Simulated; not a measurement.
# C3H9FSi: reading failed and doubtful runs

Aim: try 3 inputs for C3H9FSi as typed, read how each ends, and find what has to change.

Computed with an electronic-structure code, Gaussian basis. Level: the settings change from run to run.

### Step 1. The molecule

An earlier PBE0-D4 in a triple-zeta def2 set relaxation fixed the geometry.

SMILES `C[SiH2]CCF`, 14 atoms, charge 0, spin multiplicity 1.

Atoms are counted from 1 here; the program's logs count them from 0.

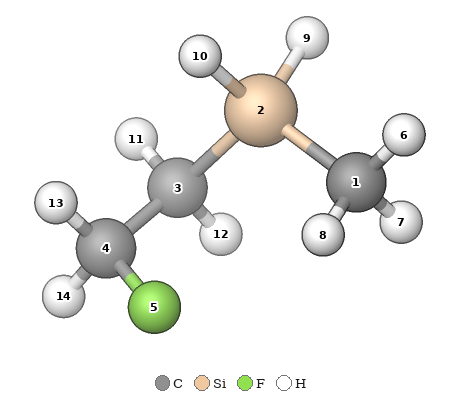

The structure; carbon grey, silicon light orange, fluorine green, hydrogen white; atoms are numbered from 1 in the order of the file.

### Step 2. Try 1

The input, in.yaml:

```yaml
crystal:
  periodic: [true, true, true]
  atoms:
    - {symbol: C, position_ang: [-1.161845, 1.553210, 0.547682]}
    - {symbol: Si, position_ang: [0.335757, 0.516004, 0.956126]}
    - {symbol: C, position_ang: [0.327914, -1.168839, 0.103135]}
    - {symbol: C, position_ang: [0.611845, -1.128829, -1.378379]}
    - {symbol: F, position_ang: [-0.286571, -0.285294, -2.022584]}
    - {symbol: H, position_ang: [-1.130231, 2.507157, 1.079090]}
    - {symbol: H, position_ang: [-2.080391, 1.036106, 0.836135]}
    - {symbol: H, position_ang: [-1.207181, 1.751453, -0.524488]}
    - {symbol: H, position_ang: [0.397512, 0.274785, 2.426429]}
    - {symbol: H, position_ang: [1.586069, 1.227863, 0.561263]}
    - {symbol: H, position_ang: [1.096142, -1.787840, 0.580893]}
    - {symbol: H, position_ang: [-0.630246, -1.666292, 0.288234]}
    - {symbol: H, position_ang: [1.616940, -0.744917, -1.580038]}
    - {symbol: H, position_ang: [0.511390, -2.113868, -1.844498]}
basis:
  gaussian: {orbitals: cc-pVDZ, fitting: {mean_field: def2-universal-jkfit}, point_charges: [{charge: 1.00, position_ang: [4.550, -0.020, -0.593]}]}
hamiltonian: {xc: {name: SPW92}}
```

The run is started by

```bash
dft run in.yaml --threads 4 --pin off --events-out ev --progress --plain --max-ram 10444MiB
```

Standard output:

```text
Error: YAML parse error: error: line 2 column 3: crystal: missing field `lattice` (a structure is typed as `lattice` and `atoms`, a molecule's as `atoms` in Å alone, or read from a run's directory, `checkpoint`)
 --> <input>:2:3
  |
1 | crystal:
2 |   periodic: [true, true, true]
  |   ^ crystal: missing field `lattice` (a structure is typed as `lattice` and `atoms`, a molecule's as `atoms` in Å alone, or read from a run's directory, `checkpoint`)
3 |   atoms:
4 |     - {symbol: C, position_ang: [-1.161845, 1.553210, 0.547682]}
  |
```

Wall time 0.05 s (4 threads of Arm Neoverse V2, shared host).

Diagnosis: The program refused the input. The molecule is marked periodic without a cell. To mend it, set periodic to false, or give a lattice, and remove the point charge.

### Step 3. Try 2

The input, in.yaml:

```yaml
crystal:
  periodic: [true, true, true]
  atoms:
    - {symbol: C, position_ang: [-1.077102, 1.590856, 0.380454]}
    - {symbol: Si, position_ang: [0.242983, 0.658500, 1.015753]}
    - {symbol: C, position_ang: [0.250541, -1.142241, 0.075046]}
    - {symbol: C, position_ang: [0.608574, -1.157962, -1.263744]}
    - {symbol: F, position_ang: [-0.175609, -0.314515, -2.093303]}
    - {symbol: H, position_ang: [-1.090805, 2.591366, 1.015339]}
    - {symbol: H, position_ang: [-2.010062, 1.056341, 0.776572]}
    - {symbol: H, position_ang: [-1.275675, 1.664967, -0.564276]}
    - {symbol: H, position_ang: [0.456374, 0.291029, 2.480913]}
    - {symbol: H, position_ang: [1.628487, 1.255359, 0.612010]}
    - {symbol: H, position_ang: [1.265708, -1.939829, 0.465084]}
    - {symbol: H, position_ang: [-0.750521, -1.499219, 0.342181]}
    - {symbol: H, position_ang: [1.740108, -0.737848, -1.632766]}
    - {symbol: H, position_ang: [0.383399, -2.209695, -1.845603]}
basis:
  gaussian: {orbitals: def2-mTZVPP, nuclear_model: gaussian}
hamiltonian: {xc: {name: PBE-QIDH}}
```

The command is unchanged.

Standard output:

```text
Error: YAML parse error: error: line 2 column 3: crystal: missing field `lattice` (a structure is typed as `lattice` and `atoms`, a molecule's as `atoms` in Å alone, or read from a run's directory, `checkpoint`)
 --> <input>:2:3
  |
1 | crystal:
2 |   periodic: [true, true, true]
  |   ^ crystal: missing field `lattice` (a structure is typed as `lattice` and `atoms`, a molecule's as `atoms` in Å alone, or read from a run's directory, `checkpoint`)
3 |   atoms:
4 |     - {symbol: C, position_ang: [-1.077102, 1.590856, 0.380454]}
  |
```

Run time: 0.05 s. Hardware: 4 threads of Arm Neoverse V2, shared host.

What is wrong: Refused before any calculation. The molecule is marked periodic without a cell. Its coordinates are also moved off the relaxed structure (shortest distance 0.97 Å, against 1.09 Å), and have to be restored too. Fix: set periodic to false, or give a lattice.

### Step 4. Try 3

The input, in.yaml:

```yaml
crystal:
  periodic: [false, false, false]
  atoms:
    - {symbol: C, position_ang: [-1.161845, 1.553210, 0.547682]}
    - {symbol: Si, position_ang: [0.335757, 0.516004, 0.956126]}
    - {symbol: C, position_ang: [0.327914, -1.168839, 0.103135]}
    - {symbol: C, position_ang: [0.611845, -1.128829, -1.378379]}
    - {symbol: F, position_ang: [-0.286571, -0.285294, -2.022584]}
    - {symbol: H, position_ang: [-1.130231, 2.507157, 1.079090]}
    - {symbol: H, position_ang: [-2.080391, 1.036106, 0.836135]}
    - {symbol: H, position_ang: [-1.207181, 1.751453, -0.524488]}
    - {symbol: H, position_ang: [0.397512, 0.274785, 2.426429]}
    - {symbol: H, position_ang: [1.586069, 1.227863, 0.561263]}
    - {symbol: H, position_ang: [1.096142, -1.787840, 0.580893]}
    - {symbol: H, position_ang: [-0.630246, -1.666292, 0.288234]}
    - {symbol: H, position_ang: [1.616940, -0.744917, -1.580038]}
    - {symbol: H, position_ang: [0.511390, -2.113868, -1.844498]}
basis:
  gaussian: {orbitals: aug-cc-pVTZ, final_grid: {core_spheres: 8, valence_spheres: 7, degree: 23}, point_charges: [{charge: 0.50, position_ang: [4.727, -0.205, -0.675]}]}
total_charge: 3
magnetization: {spin_polarized: true, initial_magnetization: 1}
hamiltonian: {xc: {name: SPW92}}
```

The command is unchanged.

Standard output, shortened:

```text
Functional definition: SPW92
  name "SPW92"
  cite "Dirac, Proc. Camb. Phil. Soc. 26, 376 (1930) doi:10.1017/S0305004100016108"
  cite "Slater, Phys. Rev. 81, 385 (1951) doi:10.1103/PhysRev.81.385"
  cite "Perdew & Wang, Phys. Rev. B 45, 13244 (1992) doi:10.1103/PhysRevB.45.13244"
[...]
1707 factors; their error is unknown
[...]
mean field -13722.48472627 eV, -504.2920122563 hartree, gradient 1.5e-6 eV, S^2 1.442589; 22 other end points of the search recorded, 0 dependent functions left out
reference -13722.48476202 eV, -504.2920135701 hartree; 24, 23 occupied and 417, 418 virtual orbitals, 1707 factors
Total energy: -13722.48476202 eV, -504.2920135701 hartree
```

Run time: 85 s. Hardware: 4 threads of Arm Neoverse V2, shared host; peak memory 3.2 GiB.

What is wrong: It ended without an error, which proves nothing about the input. The charge is far from anything that the molecule holds. The typed spin has to follow the charge. It asks for charge +3; the species has 0. Its energy belongs to another ion. Fix: type the charge that the molecule really has, and remove the point charge.

### Step 5. How the tries ended

```tsv
try	level	ended	cause	time
1	SPW92/cc-pVDZ	refused	the molecule is marked periodic without a cell	0.05 s
2	PBE-QIDH/def2-mTZVPP	refused	the molecule is marked periodic without a cell	0.05 s
3	SPW92/aug-cc-pVTZ	converged	the charge is far from anything that the molecule holds	85 s
```

In words: 2 refused, 1 converged. A refusal costs next to no computing time. The dangerous case is the input that converges on a wrong geometry, charge, spin, basis or grid: often only a look at the input shows it.
